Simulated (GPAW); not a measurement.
Two runs on PbO (P4/nmm).

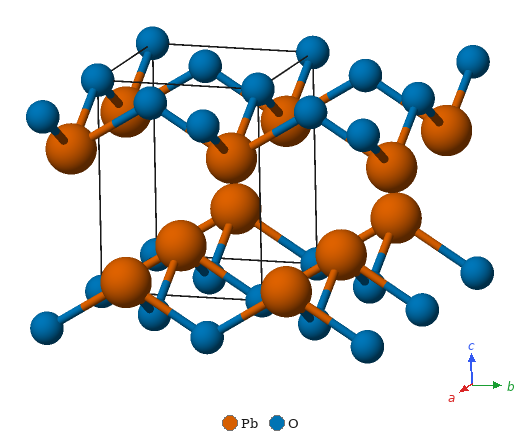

The structure (lead orange, oxygen blue). 2×2×1 cells are drawn. Some periodic images of atoms are drawn too.

The database entry behind the starting cell differs from later determinations by our own check (c about 1 % long), so it need not match the best structure at ambient conditions.

It takes space group P4/nmm (No. 129, tetragonal). The conventional cell has a = 3.960 Å, b = 3.960 Å, c = 5.070 Å, α = 90.00°, β = 90.00°, γ = 90.00°. Nearest to Pb lie 4 O at 2.32 Å. Nearest to O lie 4 Pb at 2.32 Å. Farther neighbours and most contacts between anions are not listed.

```xyz
4
Lattice="3.9600 0.0000 0.0000 0.0000 3.9600 0.0000 0.0000 0.0000 5.0700" Properties=species:S:1:pos:R:3 pbc="T T T"
Pb    0.0000    1.9800    1.2093
Pb    1.9800    0.0000    3.8607
O     0.0000    0.0000    0.0000
O     1.9800    1.9800    0.0000
```

The cell and positions come from the Crystallography Open Database and are kept as given unless a step says otherwise. Spin-orbit coupling is left out unless a run names it.

The first (GPAW, G0W0 on PBE, PAW, 4×4×4 mesh, 252 bands, screening to 125 eV, Godby-Needs plasmon pole) moved the gap on the mesh from 1.10 eV to 1.35 eV.

**Question.** What gap does the second give (GPAW, G0W0 on PBE, PAW, 4×4×4 mesh, 252 bands, screening to 125 eV, full frequency, Hilbert transform)?

1.41 eV, that is +0.06 eV from the first. These two treatments agree here; that need not hold for other pole counts or grids.

These stock PAW sets were not made for GW.

In the G0W0 run levels were corrected at 2 k points alone, so a gap called «on the mesh» is the least over those, and an edge elsewhere would be missed.

Wall times in the study that this comes from, which may hold more runs than are used here (GPAW, PBE, PbO, 4 atoms, k-mesh 4×4×4, cutoff 600 eV), all on 4 MPI ranks of Intel Xeon Platinum 8488C (Sapphire Rapids), shared host:

| run | bands | screening cutoff | frequencies | wall time |
| --- | --- | --- | --- | --- |
| states at fixed density | 262 | – | – | 61 s |
| G0W0 | 252 | 125 eV | plasmon pole | 3.8 min |
| G0W0 | 252 | 125 eV | full frequency | 6 min |

Each time is that of one step. Some steps read the files of earlier runs, which need not all be listed here.

[Paths, hosts, dates, memory and timing lines, banners, echoed tables and standing remarks are left out of the program output.]

[Logs are printed without paths, hosts, clocks, repeated set-up lines and the standing remarks that a program may print on its own settings, such as how far it seeks lower states.]

[Runs of the session that timed out or met a known fault of the program may be left out.]

[Hosts, paths, dates, database ids (printed as entryN), source tags and the programs' standing remarks are cut or masked in the printed files.]
